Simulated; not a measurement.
# Polarisability and absorbance of two-dimensional MnBr2 (model structure), part 2 of 2

Wanted: the polarisability per area and the absorbance of a MnBr2 (model structure) sheet. The cell was made here by substitution or stacking, whether or not such a phase is known.

DFT, PBE+U, plane-wave PAW, default files, scalar-relativistic, independent-particle optical response without local fields.

So far: The structure; Relaxation.

## 3. Ground state and bands

First the ground state: is it a metal or has it a gap?

This step: DFT, PBE+U, plane-wave PAW, default files, scalar-relativistic, ground state.

The cell differs from the one that the last finished run ended in (c 30.061 → 18.040 Å).

The input, input.yaml:

```yaml
crystal:
  lattice:
    - [3.9428480698, 0.0, 0.0]
    - [-1.9714240349, 3.4146065917, 0.0]
    - [0.0, 0.0, 18.04]
  atoms:
    - { symbol: Br, position: [0.0, 0.0, 0.58433049] }
    - { symbol: Br, position: [0.6666666667, 0.3333333333, 0.41566951] }
    - { symbol: Mn, position: [0.3333333333, 0.6666666667, 0.5], spin: 4.0 }
magnetization:
  spin_polarized: true
kpoints:
  mp_grid: { grid: [8, 8, 1] }
  band_path:
    path:
      - [0.0, 0.0, 0.0]
      - [0.5, 0.0, 0.0]
      - [0.33333333, 0.33333333, 0.0]
      - [0.0, 0.0, 0.0]
    npoints: 20
scf:
  occupations: { method: fermi_dirac, width: 0.05 }
  n_extra_bands: 9
hamiltonian:
  xc: pbe
  pseudopotentials: { kind: paw }
  hubbard: [{ species: Mn, l: d, u_eff: 3.9 }]
output:
  forces: true
  stress: true
  populations: true
  write_bands: true
```

Command:

```
> dft run input.yaml --threads 4 --pin off --max-ram 8192MiB --backend cpu --events-out ev --progress --plain --runs-dir out
```

Numbers of over 12 decimals in the logs are rounded to 6 here.

The program printed:

```text
[...]
Crystal: 3 atoms, lattice volume = 242.877 Å³
Basis set: ecut = 420 eV, 4789 PW (Γ), exchange–correlation on 54×54×250 points (8 copies of the dense FFT grid, shifted against one another)
Bands: 24, of which v1, the nominal top of the filled ones, is band 15 counted from 1 (14 counted from 0)
Symmetry: 12 space group operations
[...]
k-points: 10 of 64
[...]
Starting moments: Σ|m| = 4 μB on 1 of 3 sites
[...]
SCF iter   1: F=—  HF=-9466.431350 eV  |F-HF|=—  |Δ(HF+E_count)|=         —  Δρ=2.62e-2 (↑2.62e-2 ↓1.89e-2)  dr2=5.42e-1  dr2_m=1.03e0  M=5.000 μB ∫|m|=5.000 μB  β_m=1.00  ethr=1.99e-3  ⟨swp⟩=1.4  Hψ=3486  notcnv=0
[...]
spin=Collinear: Resta preconditioning applied to the charge; magnetization (m = ρ↑ − ρ↓) channel mixes plain (no charge-response kernel on spin).
SCF iter   2: F=—  HF=-9466.399320 eV  |F-HF|=—  |Δ(HF+E_count)|=   3.20e-2  Δρ=4.81e-3 (↑4.28e-3 ↓4.81e-3)  dr2=2.01e-1  dr2_m=1.26e-3  M=5.000 μB ∫|m|=5.001 μB  β_m=1.00  ethr=1.87e-3  ⟨swp⟩=2.5  Hψ=900  notcnv=0  defer=2
[...]
SCF iter  13: F=-9467.021045 eV  HF=-9467.021045 eV  |F-HF|=3.07e-10  |Δ(HF+E_count)|=   2.16e-9  Δρ=2.88e-7 (↑2.88e-7 ↓2.57e-7)  dr2=1.29e-10  dr2_m=1.23e-10  M=5.000 μB ∫|m|=5.001 μB  ethr=1.89e-11  ⟨swp⟩=2.1  Hψ=1434  notcnv=0
SCF 1 converged in 13 iterations: F = -9467.021045 eV  dr2 = 1.29e-10
[...]
NSCF: frozen V_eff on 61 k-points
SCF converged after 13 iterations
an eigenvalue changed by more than its tolerance at an iteration that met the thresholds in force, so the SCF went on 1 time: the last check found none over its tolerance
Magnetization: 5.0000 μB (17.0000 up, 12.0000 down)
Absolute magnetization: 5.0012 μB (∫|ρ↑−ρ↓|, with the PAW one-centre terms)
[...]
Per-site moments (μB) at R_I (Å): [(0.048414, 1.129409), (0.048414, 1.129409), (4.592338, 1.129409)]
Free energy (F): -9467.021045 eV
[...]
Internal energy: -9467.021045 eV  (E = F + TS)
E sigma→0 (E₀):  -9467.021045 eV
Fermi energy:    -1.354600 eV
[...]
--- Forces (eV/Å), atoms counted from 1 ---
  atom   1  Br     0.00000000    -0.00000000     0.00284985
  atom   2  Br    -0.00000000     0.00000000    -0.00284985
  atom   3  Mn     0.00000000     0.00000000     0.00000000
  max |Σ_I F_I| component: 0.00e0 eV/Å
--- Stress (GPa, compression-positive) ---
        0.004152       0.000000       0.000000
       -0.000000       0.004152       0.000000
        0.000000      -0.000000       0.005753
  P = ⅓ Tr σ = 0.0047 GPa (0.047 kbar)
--- Band table (eV; the first three rows and the last of 20) ---
  k-point 0 ↑: bands = [... 11 lower, -5.8867, -4.2389, -3.9095, -3.9095, -3.1749, -3.1749, 0.5186, 1.9744, ... 5 higher]
  k-point 1 ↑: bands = [... 11 lower, -5.9811, -4.3137, -4.1435, -4.0325, -3.5871, -3.2165, 1.0167, 2.5509, ... 5 higher]
  k-point 2 ↑: bands = [... 11 lower, -6.2199, -5.0373, -4.4193, -4.3663, -3.7988, -3.2722, 1.6831, 2.7960, ... 5 higher]
  k-point 9 ↓: bands = [... 11 lower, -4.4733, 0.9373, 1.1139, 1.1287, 1.3428, 1.3866, 3.2007, 4.5569, ... 5 higher]
Occupation matrices written to <dir>
--- Löwdin populations: 3 sites ---
  site symbol       q [e]    m [muB]
     0     Br      7.5024     0.0841
     1     Br      7.5024     0.0841
     2     Mn     13.8327     4.8020
  spilling = 0.005604 (of n_electrons = 29.000000)
```

Run time: 8.7 s. Hardware: 4 threads of Intel Xeon Platinum 8259CL at 2.50GHz (Skylake/Cascade Lake), shared host; peak memory 0.79 GiB.

This step gave:

* free energy: -9467.0210 eV
* Fermi energy: -1.355 eV
* gap by band count: 3.640 eV
* magnetization: 5 μB
* absolute magnetization: 5.001 μB
* site moments: 0.04841, 0.04841, 4.592 μB
* electrons: 29
* symmetry operations: 12
* gap on the k-mesh: 3.640 eV
* gap on the path: 3.640 eV

There is a gap, 3.64 eV on the path, so no carriers' term is needed.

Both spins together. Electronic bands along the path, in eV, zero at the Fermi level; v1 is the highest filled band, c1 the lowest empty one:

| point | v4 | v3 | v2 | v1 | c1 | c2 | c3 | c4 |
| --- | --- | --- | --- | --- | --- | --- | --- | --- |
| Γ | -2.48 | -2.48 | -1.82 | -1.82 | 1.87 | 2.11 | 2.15 | 2.15 |
| M | -3.17 | -3.13 | -2.13 | -1.95 | 1.82 | 2.50 | 2.54 | 2.60 |
| K | -3.18 | -3.18 | -2.29 | -2.29 | 2.36 | 2.48 | 2.48 | 2.69 |
| Γ | -2.48 | -2.48 | -1.82 | -1.82 | 1.87 | 2.11 | 2.15 | 2.15 |

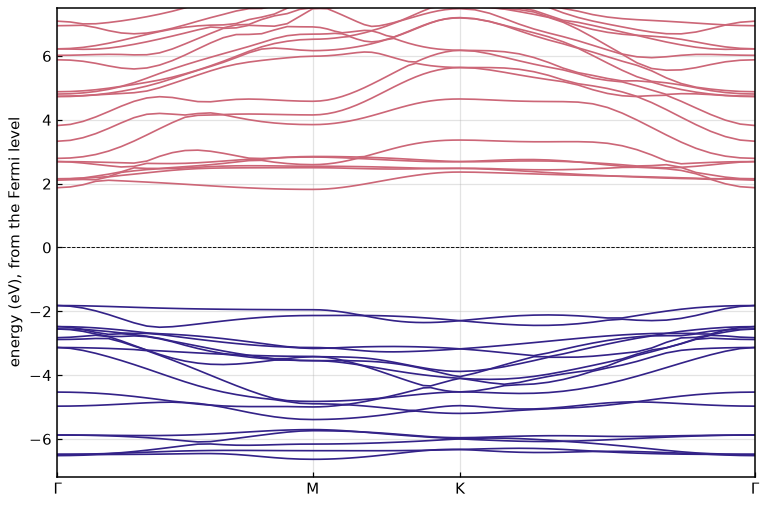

Electronic bands along the path; lines of filled and empty bands in two colours.

## 4. Spectrum

The spectrum is a sum over vertical transitions between filled and empty bands at the fixed density, so many empty bands are needed.

This step: DFT, PBE+U, plane-wave PAW, default files, scalar-relativistic, independent-particle optical response without local fields.

input.yaml, the sections that differ from step 3:

```yaml
kpoints:
  mp_grid: { grid: [8, 8, 1] }
scf:
  occupations: { method: gaussian, width: 0.02 }
output:
  optics:
    e_range: [0, 10]
    de: 0.05
    sigma: 0.05
    nscf_kmesh: { grid: [15, 15, 1] }
    bands: { spectra_wanted_up_to: 10 }
# crystal, magnetization, hamiltonian: as in step 3
```

The program printed:

```text
[...]
Crystal: 3 atoms, lattice volume = 242.877 Å³
Basis set: ecut = 420 eV, 4789 PW (Γ)
Bands: 21, of which v1, the nominal top of the filled ones, is band 15 counted from 1 (14 counted from 0)
Symmetry: 12 space group operations
[...]
k-points: 10 of 64
[...]
Starting moments: Σ|m| = 4 μB on 1 of 3 sites
[...]
SCF iter  14: F=-9467.021094 eV  HF=-9467.021094 eV  |F-HF|=0.00e0  |Δ(HF+E_count)|=  3.77e-10  Δρ=3.81e-8 (↑3.81e-8 ↓2.46e-8)  dr2=2.20e-12  dr2_m=1.70e-12  M=5.000 μB ∫|m|=5.001 μB  ethr=1.00e-12  ⟨swp⟩=2.1  Hψ=1416  notcnv=0
SCF 1 converged in 14 iterations: F = -9467.021094 eV  dr2 = 2.20e-12
[...]
output.optics: what the bands over the 39 summed would add to eps1, eps2 and the energy-loss function is held between a lower and an upper bound (10 Lanczos steps). eps1, eps2 and their loss function (loss_summed_bands) are given on every row as the summed bands alone make them. Along an axis, on a row where the two bounds hold the loss function to about 1 % of the greater of itself and 0.5 % of |1/eps|, its cell (loss_completed) is given, with the completed eps1 and eps2 that it is formed of (a cell that is left empty reads nan in the table and null in the record). The two bounds hold it so along every axis on all 201 rows up to 10.000 eV. [rest of the remark cut]
SCF converged after 14 iterations
Magnetization: 5.0000 μB (17.0000 up, 12.0000 down)
Absolute magnetization: 5.0012 μB (∫|ρ↑−ρ↓|, with the PAW one-centre terms)
[...]
Per-site moments (μB) at R_I (Å): [(0.048414, 1.129409), (0.048414, 1.129409), (4.592338, 1.129409)]
Free energy (F): -9467.021094 eV
[...]
Internal energy: -9467.021094 eV  (E = F + TS)
E sigma→0 (E₀):  -9467.021094 eV
Fermi energy:    -1.354934 eV
[...]
--- Band table (eV; the first three rows and the last of 20) ---
  k-point 0 ↑: bands = [... 11 lower, -5.8867, -4.2389, -3.9095, -3.9095, -3.1749, -3.1749, 0.5186, 1.9744, ... 2 higher]
  k-point 1 ↑: bands = [... 11 lower, -5.9811, -4.3137, -4.1435, -4.0325, -3.5871, -3.2165, 1.0167, 2.5510, ... 2 higher]
  k-point 2 ↑: bands = [... 11 lower, -6.2199, -5.0373, -4.4193, -4.3663, -3.7988, -3.2722, 1.6831, 2.7961, ... 2 higher]
  k-point 9 ↓: bands = [... 11 lower, -4.4733, 0.9373, 1.1139, 1.1287, 1.3427, 1.3866, 3.2007, 4.5569, ... 2 higher]
Occupation matrices written to <dir>
```

Run time: 45 s. Hardware: 4 threads; peak memory 1.2 GiB.

Read-outs, printed or worked out from the files:

- static polarisability along x: 1.649 Å
- onset (0.5 % absorbance, or the direct gap if higher): 4.406 eV
- strongest absorbance peak: 6.170 eV
- peak absorbance: 22.57 %
- least direct gap on the mesh: 3.693 eV
- bands summed: 39
- spectra valid up to: 14.40 eV
- program's estimate of the k-sum error in Im epsilon: 0.12 %
- electrons in the f-sum: 15.97

The absorbance of the free sheet, E ∥ x or y has structure finer than the step of the table below, so its rows give means over 1 eV, whole bins alone (the curve runs from 0 to 10 eV). Peaks (eV: height): 5.3: 13.2, 6.2: 22.1, 7.8: 14.8, 8.7: 11.8.

Absorbance of the free sheet, E ∥ x or y against photon energy; means over each step:

| photon energy (eV) | absorbance of the free sheet, E ∥ x or y (%) |
| --- | --- |
| 3 | 0 |
| 4 | 0.160 |
| 5 | 6.31 |
| 6 | 11.0 |
| 7 | 8.71 |
| 8 | 11.5 |
| 9 | 10.5 |

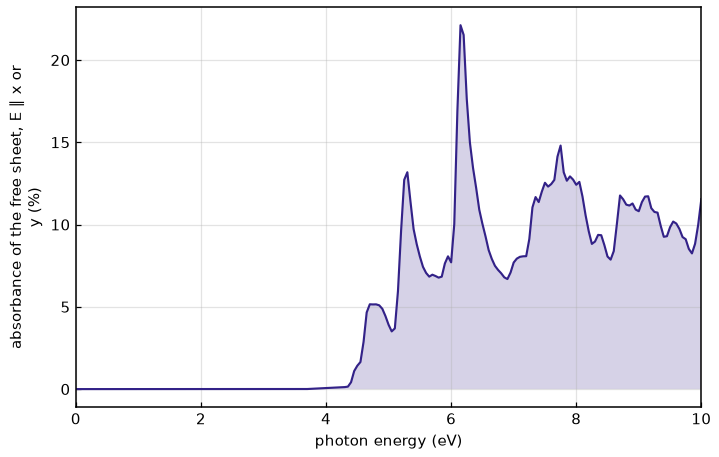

Absorbance of the free sheet, E ∥ x or y, plotted against photon energy.

The Im polarisability per area, E ∥ x or y has structure finer than the step of the table below, so its rows give means over 0.5 eV, whole bins alone (the curve runs from 0 to 10 eV). Peaks (eV: height): 5.30: 4.53, 6.15: 7.43, 7.75: 3.55.

Im polarisability per area, E ∥ x or y against photon energy; means over each step:

| photon energy (eV) | Im polarisability per area, E ∥ x or y (Å) |
| --- | --- |
| 3.5 | 5.1e-4 |
| 4.0 | 0.0244 |
| 4.5 | 0.714 |
| 5.0 | 1.85 |
| 5.5 | 2.85 |
| 6.0 | 3.72 |
| 6.5 | 2.97 |
| 7.0 | 1.84 |
| 7.5 | 2.93 |
| 8.0 | 2.71 |
| 8.5 | 1.90 |
| 9.0 | 2.22 |
| 9.5 | 1.81 |

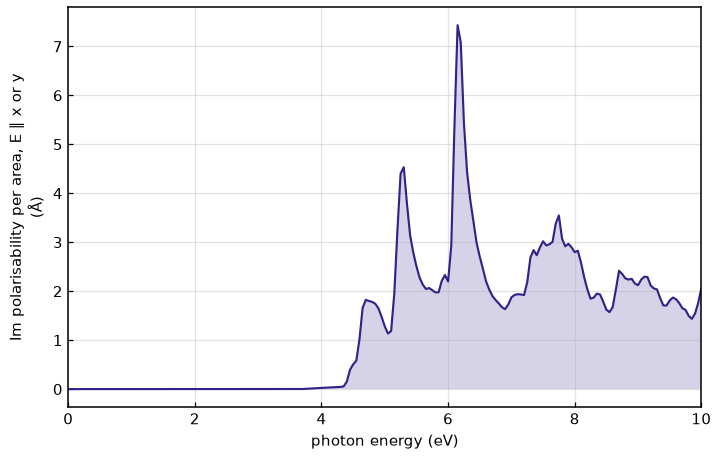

Im polarisability per area, E ∥ x or y against photon energy.

Table of Re polarisability per area, E ∥ x or y by photon energy:

| photon energy (eV) | Re polarisability per area, E ∥ x or y (Å) |
| --- | --- |
| 0.0 | 1.65 |
| 0.5 | 1.66 |
| 1.0 | 1.68 |
| 1.5 | 1.73 |
| 2.0 | 1.80 |
| 2.5 | 1.90 |
| 3.0 | 2.04 |
| 3.5 | 2.28 |
| 4.0 | 2.69 |
| 4.5 | 3.78 |
| 5.0 | 3.24 |
| 5.5 | 1.67 |
| 6.0 | 3.69 |
| 6.5 | -0.455 |
| 7.0 | 1.02 |
| 7.5 | 0.936 |
| 8.0 | -0.259 |
| 8.5 | -0.0970 |
| 9.0 | -0.0621 |
| 9.5 | -0.202 |
| 10.0 | 0.433 |

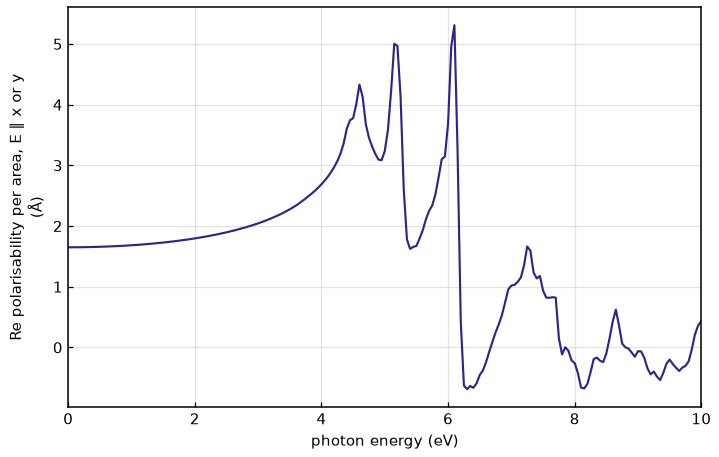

Re polarisability per area, E ∥ x or y, plotted against photon energy.

## 5. What came out

```yaml
gap_on_the_path: 3.64 eV
static_polarisability_along_x: 1.65 Å
onset_0p5_absorbance_or_the_direct_gap_if_higher: 4.41 eV
strongest_absorbance_peak: 6.17 eV
peak_absorbance: 22.6 %
```

What this shows: At this level (PBE+U, independent particles) the MnBr2 sheet has a static in-plane polarisability of 1.65 Å and absorbs 0.0 % of green light at normal incidence. The absorbance passes 0.5 % only at 4.41 eV, 0.71 eV above the least direct gap: the lowest transitions are weak or forbidden for this polarisation, or few states take part. In the base run the highest peak of the absorbance is 22.6 % of normally incident light, at 6.17 eV (E ∥ x, up to 10 eV). Excitons and phonon-assisted transitions are missing, and so are local fields. In the base run ε includes the program's bounded estimate of what the bands above those summed add. The magnetic state comes from one start and need not be the lowest. In the base run the cell is 18.0 Å high, and the in-plane polarisability is (ε − 1) times that height over 4π; a run in another cell uses its own height.

[Logs are printed without paths, hosts, clocks, repeated set-up lines and the standing remarks that a program may print on its own settings, such as how far it seeks lower states.]

[Hosts, paths, dates, database ids (printed as entryN), source tags and the programs' standing remarks are cut or masked in the printed files.]
